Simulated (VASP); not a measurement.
**GaAs: band edges, masses and strain**

The runs below take GaAs at its given cell and follow the band edges through several levels. The start is a cell from a database of measured crystal structures.

Calculated with VASP 6.6.1; PBEsol; plane waves and PAW (Ga_d, As), in the first sound run; inputs show where later runs differ.

The experiments to compare with:

For GaAs, zincblende (commercial semi-insulating (001) wafer, relaxed), “Investigation of Radiation Effect on Structural and Optical Properties of GaAs under High-Energy Electron Irradiation” (2022, pmc:9457441) gives, by high-resolution XRD, reciprocal space mapping: lattice constant a (cubic a from (004) reciprocal space maps; peak position was aligned …) 5.653 Å [Peak position aligned to 66.049 deg for all samples, so the value is effectively fixed by …].

“Evidence of valence band perturbations in GaAsN/GaAs(001): A combined variable-angle spectroscopic ellipsometry and modulated photoreflectance investigation” (2008, arxiv:0805.2212) reports for GaAs, zincblende, by variable-angle spectroscopic ellipsometry, parametric critical-point fit (semi-insulating GaAs(001) reference substrate with native oxide, 300 K): band gap (direct gap E0 at Gamma from ellipsometry) 1.412 ± 0.01 eV.

Report form: the programs' logs are mostly left out.

## 1. Starting point

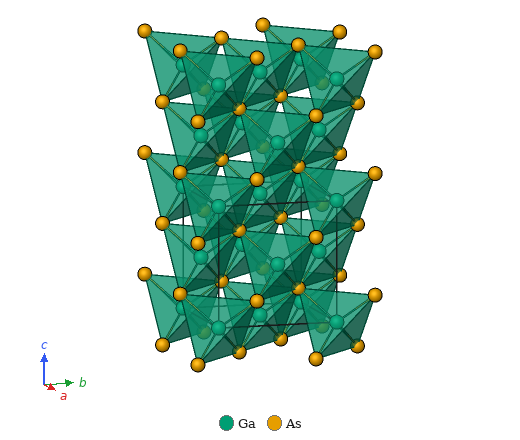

The starting structure, seen slightly off an axis (gallium teal, arsenic orange). 1×1×2 cells are drawn. This picture shows the conventional cell, with its axes. Some periodic images of atoms are drawn too.

Coordinates:

```xyz
2
Lattice="0.0000 2.8268 2.8268 2.8268 0.0000 2.8268 2.8268 2.8268 0.0000" Properties=species:S:1:pos:R:3 pbc="T T T"
Ga    0.0000    0.0000    0.0000
As    4.2403    4.2403    4.2403
```

## 2. Relaxation of the atoms

The cell is kept as given; the atoms are relaxed first, so that no residual force shifts the band edges.

Input file INCAR:

```
SYSTEM = GaAs
PREC = Accurate
ENCUT = 400
EDIFF = 1E-06
NELM = 100
ISMEAR = 0
SIGMA = 0.02
LREAL = .FALSE.
ALGO = Normal
GGA = PS
NBANDS = 15
LORBIT = 11
LWAVE = .FALSE.
LCHARG = .FALSE.
KPAR = 4
IBRION = 2
NSW = 40
ISIF = 2
EDIFFG = -0.005
```

Input file POSCAR:

```
GaAs
1.0
    0.0000000000      2.8268500000      2.8268500000
    2.8268500000      0.0000000000      2.8268500000
    2.8268500000      2.8268500000      0.0000000000
Ga As
1 1
Direct
    0.0000000000      0.0000000000      0.0000000000
    0.7500000000      0.7500000000      0.7500000000
```

Input file KPOINTS:

```
Automatic mesh
0
Gamma
8 8 8
0 0 0
```

The projector-augmented-wave data sets are Ga_d and As (PBE family, release 64).

Run with:

```sh
$ mpirun -np 4 vasp_std
```

It took 9.6 s on 4 MPI ranks of AMD EPYC 7R43, shared host; peak memory 0.52 GiB.

The gap is read on the k-mesh alone, so it is an upper bound where the band edges lie off the mesh. The PAW data sets were made with PBE, which is usual practice but a small mismatch for other functionals. The run keeps the 24 symmetry operations of its start, so it cannot find a distortion of lower symmetry.

The forces vanish from the start, and no atom moves.

Numbers from this step:

```
SCF cycles                     : 12
electrons                      : 18
bands                          : 15
irreducible k-points           : 29
symmetry operations            : 24
free energy (TOTEN)            : -9.085 eV
Fermi energy                   : 3.933 eV
pressure                       : 0.1272 GPa
metallic                       : no
valence top at k               : 0, 0, 0
conduction bottom at k         : 0, 0, 0
least direct gap at k          : 0, 0, 0
gap on the k-mesh              : 0.4542 eV
least direct gap on the k-mesh : 0.4542 eV
```

## 3. Bands on a dense mesh

A dense even mesh and a path are solved together, since either alone can miss a band edge.

Edit INCAR of step 2 so:

```diff
@@ -10,3 +10,3 @@
 GGA = PS
-NBANDS = 15
+NBANDS = 21
 LORBIT = 11
@@ -15,5 +15,2 @@
 KPAR = 4
-IBRION = 2
-NSW = 40
 ISIF = 2
-EDIFFG = -0.005
```

POSCAR is that of step 2.

Input file KPOINTS:

```
Automatic mesh
0
Gamma
12 12 12
0 0 0
```

Input file KPOINTS_OPT:

```
Line mode
24
Line-mode
Reciprocal
  0.00000000   0.00000000   0.00000000 GAMMA
  0.50000000   0.00000000   0.50000000 X

  0.50000000   0.00000000   0.50000000 X
  0.50000000   0.25000000   0.75000000 W

  0.50000000   0.25000000   0.75000000 W
  0.37500000   0.37500000   0.75000000 K

  0.37500000   0.37500000   0.75000000 K
  0.00000000   0.00000000   0.00000000 GAMMA

  0.00000000   0.00000000   0.00000000 GAMMA
  0.50000000   0.50000000   0.50000000 L

  0.50000000   0.50000000   0.50000000 L
  0.62500000   0.25000000   0.62500000 U

  0.62500000   0.25000000   0.62500000 U
  0.50000000   0.25000000   0.75000000 W

  0.50000000   0.25000000   0.75000000 W
  0.50000000   0.50000000   0.50000000 L

  0.50000000   0.50000000   0.50000000 L
  0.37500000   0.37500000   0.75000000 K

  0.62500000   0.25000000   0.62500000 U
  0.50000000   0.00000000   0.50000000 X
```

Run with:

```sh
$ mpirun -np 4 vasp_std
```

Wall time 58 s (4 MPI ranks); peak memory 0.71 GiB; 3.8 min of CPU time.

Numbers from this step:

| Item | Value |
| --- | --- |
| bands | 21 |
| irreducible k-points | 72 |
| free energy (TOTEN) | -9.090 eV |
| Fermi energy | 3.891 eV |
| pressure | 0.1521 GPa |
| least gap on mesh and path | 0.4552 eV |
| least direct gap on mesh and path | 0.4552 eV |

Electronic bands along the path, in eV, zero at the valence-band top; v1 is the highest filled band, c1 the lowest empty one:

```
    point     v3     v2     v1    c1    c2     c3     c4
        Γ   0.00   0.00   0.00  0.46  3.69   3.69   3.69
        X  -6.85  -2.70  -2.70  1.35  1.57  10.13  10.13
        W  -6.66  -3.58  -3.38  4.59  4.63   5.34   5.94
        K  -6.66  -3.90  -2.28  1.87  4.57   7.88   8.02
        Γ   0.00   0.00   0.00  0.46  3.69   3.69   3.69
        L  -6.68  -1.15  -1.15  0.93  4.58   4.58   7.58
        U  -6.66  -3.90  -2.28  1.87  4.57   7.88   8.02
        W  -6.66  -3.58  -3.38  4.59  4.63   5.34   5.94
        L  -6.68  -1.15  -1.15  0.93  4.58   4.58   7.58
        K  -6.66  -3.90  -2.28  1.87  4.57   7.88   8.02
jump to U  -6.66  -3.90  -2.28  1.87  4.57   7.88   8.02
        X  -6.85  -2.70  -2.70  1.35  1.57  10.13  10.13
```

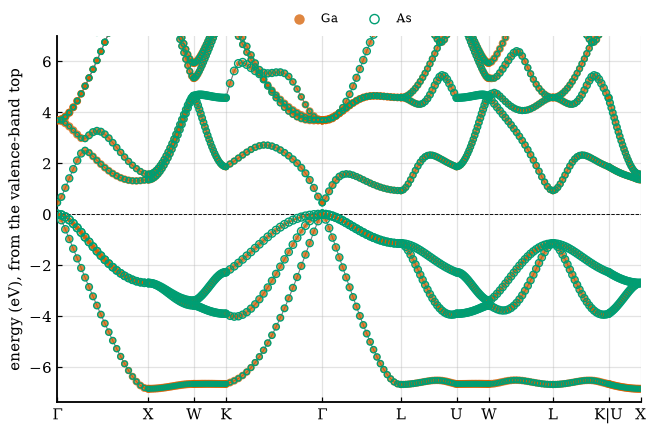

Electronic bands along the path; dots are coloured as in the legend, and their area grows with the weight.

On this path the gap is direct, 0.46 eV, with the valence top at Γ and the conduction bottom at Γ.

## 4. Effective masses

Masses follow from the curvature at each edge; two step lengths test the parabola and the numerical noise.

Input file INCAR:

```
SYSTEM = GaAs
PREC = Accurate
ENCUT = 400
EDIFF = 1E-08
NELM = 100
ISMEAR = 0
SIGMA = 0.02
LREAL = .FALSE.
ALGO = Normal
GGA = PS
NBANDS = 15
LORBIT = 11
LWAVE = .FALSE.
LCHARG = .FALSE.
KPAR = 4
```

POSCAR is that of step 3.

Input file KPOINTS:

```
Automatic mesh
0
Gamma
8 8 8
0 0 0
```

Input file KPOINTS_OPT:

```
points round the band edges
26
Reciprocal
  0.0000000000   0.0000000000   0.0000000000 1
  0.0000000000   0.0000000000   0.0000000000 1
 -0.0000000000  -0.0035992572  -0.0035992572 1
  0.0000000000   0.0035992572   0.0035992572 1
 -0.0035992572   0.0000000000  -0.0035992572 1
  0.0035992572   0.0000000000   0.0035992572 1
 -0.0035992572  -0.0035992572   0.0000000000 1
  0.0035992572   0.0035992572  -0.0000000000 1
 -0.0000000000  -0.0134972145  -0.0134972145 1
  0.0000000000   0.0134972145   0.0134972145 1
 -0.0134972145   0.0000000000  -0.0134972145 1
  0.0134972145   0.0000000000   0.0134972145 1
 -0.0134972145  -0.0134972145   0.0000000000 1
  0.0134972145   0.0134972145  -0.0000000000 1
 -0.0000000000  -0.0035992572  -0.0035992572 1
  0.0000000000   0.0035992572   0.0035992572 1
 -0.0035992572   0.0000000000  -0.0035992572 1
  0.0035992572   0.0000000000   0.0035992572 1
 -0.0035992572  -0.0035992572   0.0000000000 1
  0.0035992572   0.0035992572  -0.0000000000 1
 -0.0000000000  -0.0134972145  -0.0134972145 1
  0.0000000000   0.0134972145   0.0134972145 1
 -0.0134972145   0.0000000000  -0.0134972145 1
  0.0134972145   0.0000000000   0.0134972145 1
 -0.0134972145  -0.0134972145   0.0000000000 1
  0.0134972145   0.0134972145  -0.0000000000 1
```

Run with:

```sh
$ mpirun -np 4 vasp_std
```

Run time: 12 s. Hardware: 4 MPI ranks; peak memory 0.56 GiB; 46 s of CPU time.

This step gave:

```yaml
scf_cycles: 14
bands: 15
irreducible_k_points: 29
free_energy_toten: -9.085 eV
fermi_energy: 3.919 eV
pressure: 0.1298 GPa
```

Central differences; holes have negative curvature. Effective masses along the Cartesian axes:

```
edge  band from the gap  direction  step (Å⁻¹)  mass (electron masses)
 VBM                 -1          x       0.008                 -0.3387
 VBM                 -2          x       0.008                  -0.338
 VBM                 -3          x       0.008                -0.02673
 VBM                 -1          y       0.008                 -0.3387
 VBM                 -2          y       0.008                  -0.338
 VBM                 -3          y       0.008                -0.02673
 VBM                 -1          z       0.008                 -0.3387
 VBM                 -2          z       0.008                  -0.338
 VBM                 -3          z       0.008                -0.02673
 VBM                 -1          x        0.03                   -0.34
 VBM                 -2          x        0.03                 -0.3399
 VBM                 -3          x        0.03                -0.03232
 VBM                 -1          y        0.03                   -0.34
 VBM                 -2          y        0.03                 -0.3399
 VBM                 -3          y        0.03                -0.03232
 VBM                 -1          z        0.03                   -0.34
 VBM                 -2          z        0.03                 -0.3399
 VBM                 -3          z        0.03                -0.03232
 CBM                  1          x       0.008                  0.0268
 CBM                  1          y       0.008                  0.0268
 CBM                  1          z       0.008                  0.0268
 CBM                  1          x        0.03                 0.03243
 CBM                  1          y        0.03                 0.03243
 CBM                  1          z        0.03                 0.03243
```

The run ends at a pressure of 0.13 GPa.

## 5. Bands with spin-orbit coupling

This step: PBEsol, spin-orbit coupling; plane waves and PAW (Ga_d, As) (VASP 6.6.1).

Spin-orbit coupling can split and shift the band edges, more so for heavy elements, so the bands are solved again with spinors.

Input file INCAR:

```
SYSTEM = GaAs
PREC = Accurate
ENCUT = 400
EDIFF = 1E-06
NELM = 100
ISMEAR = 0
SIGMA = 0.02
LREAL = .FALSE.
ALGO = Normal
GGA = PS
LNONCOLLINEAR = .TRUE.
MAGMOM = 0 0 0 0 0 0
NBANDS = 30
GGA_COMPAT = .FALSE.
LASPH = .TRUE.
LSORBIT = .TRUE.
LORBIT = 11
LWAVE = .FALSE.
LCHARG = .FALSE.
KPAR = 4
ISIF = 2
```

POSCAR is that of step 4.

KPOINTS is that of step 4.

Input file KPOINTS_OPT:

```
Line mode
16
Line-mode
Reciprocal
  0.00000000   0.00000000   0.00000000 GAMMA
  0.50000000   0.00000000   0.50000000 X

  0.50000000   0.00000000   0.50000000 X
  0.50000000   0.25000000   0.75000000 W

  0.50000000   0.25000000   0.75000000 W
  0.37500000   0.37500000   0.75000000 K

  0.37500000   0.37500000   0.75000000 K
  0.00000000   0.00000000   0.00000000 GAMMA

  0.00000000   0.00000000   0.00000000 GAMMA
  0.50000000   0.50000000   0.50000000 L

  0.50000000   0.50000000   0.50000000 L
  0.62500000   0.25000000   0.62500000 U

  0.62500000   0.25000000   0.62500000 U
  0.50000000   0.25000000   0.75000000 W

  0.50000000   0.25000000   0.75000000 W
  0.50000000   0.50000000   0.50000000 L

  0.50000000   0.50000000   0.50000000 L
  0.37500000   0.37500000   0.75000000 K

  0.62500000   0.25000000   0.62500000 U
  0.50000000   0.00000000   0.50000000 X
```

Run with:

```sh
$ mpirun -np 4 vasp_ncl
```

The job ended after 1.8 min (4 MPI ranks; peak memory 1.1 GiB).

LASPH is switched on together with spin-orbit coupling, so the change from the scalar run holds both.

Numbers from this step:

```
SCF cycles                        : 13
bands                             : 30
irreducible k-points              : 43
free energy (TOTEN)               : -9.104 eV
Fermi energy                      : 4.019 eV
pressure                          : 0.1290 GPa
least gap on mesh and path        : 0.3465 eV
least direct gap on mesh and path : 0.3467 eV
```

The spin moment in the PAW sphere vanishes on all atoms.

On-site spin-orbit energy by atom:

```
atom  on-site spin-orbit energy (eV)
 Ga1                         -0.0120
 As2                         -0.0239
```

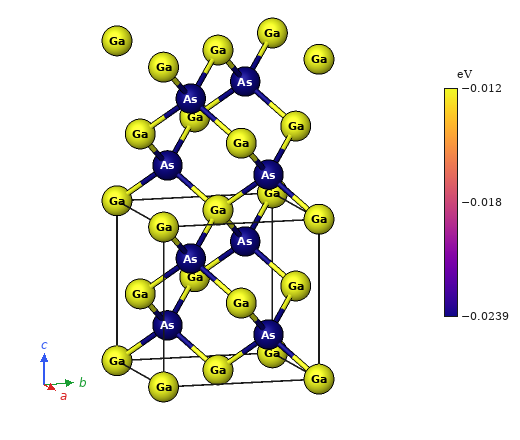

Atoms coloured by on-site spin-orbit energy. Bonds to atoms that aren't drawn are left out. 1×1×2 conventional cells are drawn. Some periodic images of atoms are drawn too.

Electronic bands along the path, in eV, zero at the valence-band top; v1 is the highest filled band, c1 the lowest empty one:

```
    point     v4     v3     v2     v1    c1    c2    c3    c4
        Γ   0.00   0.00   0.00   0.00  0.35  0.35  3.45  3.45
        X  -2.85  -2.85  -2.77  -2.77  1.24  1.24  1.46  1.46
        W  -3.75  -3.63  -3.51  -3.47  4.36  4.52  4.56  4.56
        K  -4.05  -3.99  -2.39  -2.38  1.76  1.76  4.43  4.49
        Γ   0.00   0.00   0.00   0.00  0.35  0.35  3.45  3.45
        L  -1.36  -1.36  -1.16  -1.16  0.82  0.82  4.43  4.43
        U  -4.05  -3.99  -2.39  -2.38  1.76  1.76  4.43  4.49
        W  -3.75  -3.63  -3.51  -3.47  4.36  4.52  4.56  4.56
        L  -1.36  -1.36  -1.16  -1.16  0.82  0.82  4.43  4.43
        K  -4.05  -3.99  -2.39  -2.38  1.76  1.76  4.43  4.49
jump to U  -4.05  -3.99  -2.39  -2.38  1.76  1.76  4.43  4.49
        X  -2.85  -2.85  -2.77  -2.77  1.24  1.24  1.46  1.46
```

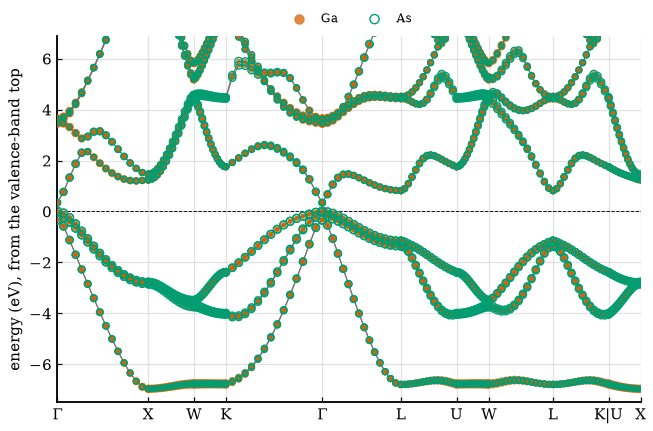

Electronic bands along the path; dots are coloured as in the legend, and their area grows with the weight.

## 6. Effective masses with spin-orbit coupling

The masses are taken again with the coupling, at the edges of the step before.

Edit INCAR of step 5 so:

```diff
@@ -3,3 +3,3 @@
 ENCUT = 400
-EDIFF = 1E-06
+EDIFF = 1E-08
 NELM = 100
@@ -20,2 +20 @@
 KPAR = 4
-ISIF = 2
```

POSCAR is that of step 5.

KPOINTS is that of step 5.

Input file KPOINTS_OPT:

```
points round the band edges
26
Reciprocal
  0.0000000000   0.0000000000   0.0000000000 1
  0.0000000000   0.0000000000   0.0000000000 1
 -0.0000000000  -0.0035992572  -0.0035992572 1
  0.0000000000   0.0035992572   0.0035992572 1
 -0.0035992572   0.0000000000  -0.0035992572 1
  0.0035992572   0.0000000000   0.0035992572 1
 -0.0035992572  -0.0035992572   0.0000000000 1
  0.0035992572   0.0035992572  -0.0000000000 1
 -0.0000000000  -0.0134972145  -0.0134972145 1
  0.0000000000   0.0134972145   0.0134972145 1
 -0.0134972145   0.0000000000  -0.0134972145 1
  0.0134972145   0.0000000000   0.0134972145 1
 -0.0134972145  -0.0134972145   0.0000000000 1
  0.0134972145   0.0134972145  -0.0000000000 1
 -0.0000000000  -0.0035992572  -0.0035992572 1
  0.0000000000   0.0035992572   0.0035992572 1
 -0.0035992572   0.0000000000  -0.0035992572 1
  0.0035992572   0.0000000000   0.0035992572 1
 -0.0035992572  -0.0035992572   0.0000000000 1
  0.0035992572   0.0035992572  -0.0000000000 1
 -0.0000000000  -0.0134972145  -0.0134972145 1
  0.0000000000   0.0134972145   0.0134972145 1
 -0.0134972145   0.0000000000  -0.0134972145 1
  0.0134972145   0.0000000000   0.0134972145 1
 -0.0134972145  -0.0134972145   0.0000000000 1
  0.0134972145   0.0134972145  -0.0000000000 1
```

Run with:

```sh
$ mpirun -np 4 vasp_ncl
```

It took 62 s on 4 MPI ranks; peak memory 1.1 GiB.

This step gave:

- SCF cycles: 16
- Fermi energy: 4.013 eV
- pressure: 0.1350 GPa

The spin moment in the PAW sphere vanishes on all atoms.

On-site spin-orbit energy by atom:

```
atom  on-site spin-orbit energy (eV)
 Ga1                         -0.0120
 As2                         -0.0239
```

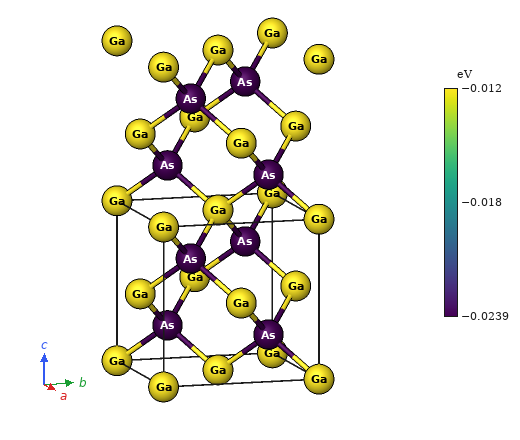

Atoms coloured by on-site spin-orbit energy. Bonds to atoms that aren't drawn are left out. 1×1×2 conventional cells are drawn. Some periodic images of atoms are drawn too.

Central differences; holes have negative curvature. Effective masses along the Cartesian axes:

```
edge  band from the gap  direction  step (Å⁻¹)  mass (electron masses)
 VBM                 -1          x       0.008                 -0.3174
 VBM                 -2          x       0.008                 -0.3174
 VBM                 -3          x       0.008                -0.02971
 VBM                 -4          x       0.008                -0.02971
 VBM                 -1          y       0.008                 -0.3174
 VBM                 -2          y       0.008                 -0.3174
 VBM                 -3          y       0.008                -0.02971
 VBM                 -4          y       0.008                -0.02971
 VBM                 -1          z       0.008                 -0.3174
 VBM                 -2          z       0.008                 -0.3174
 VBM                 -3          z       0.008                -0.02971
 VBM                 -4          z       0.008                -0.02971
 VBM                 -1          x        0.03                 -0.3187
 VBM                 -2          x        0.03                 -0.3187
 VBM                 -3          x        0.03                 -0.0406
 VBM                 -4          x        0.03                 -0.0406
 VBM                 -1          y        0.03                 -0.3187
 VBM                 -2          y        0.03                 -0.3187
 VBM                 -3          y        0.03                 -0.0406
 VBM                 -4          y        0.03                 -0.0406
 VBM                 -1          z        0.03                 -0.3187
 VBM                 -2          z        0.03                 -0.3187
 VBM                 -3          z        0.03                 -0.0406
 VBM                 -4          z        0.03                 -0.0406
 CBM                  1          x       0.008                 0.02444
 CBM                  2          x       0.008                 0.02444
 CBM                  1          y       0.008                 0.02444
 CBM                  2          y       0.008                 0.02444
 CBM                  1          z       0.008                 0.02444
 CBM                  2          z       0.008                 0.02444
 CBM                  1          x        0.03                 0.03074
 CBM                  2          x        0.03                 0.03074
 CBM                  1          y        0.03                 0.03074
 CBM                  2          y        0.03                 0.03074
 CBM                  1          z        0.03                 0.03074
 CBM                  2          z        0.03                 0.03074
```

[end of part 1 of 3]

[Lines on the potential files, build, host, timing and source positions are cut from VASP's logs without a mark.]

[Logs are printed without paths, hosts, clocks, repeated set-up lines and the standing remarks that a program may print on its own settings, such as how far it seeks lower states.]

[Hosts, paths, dates, database ids (printed as entryN), source tags and the programs' standing remarks are cut or masked in the printed files.]

[In band tables of VASP the shares of atoms and orbitals are scaled to a sum of 1 inside the atoms' spheres.]
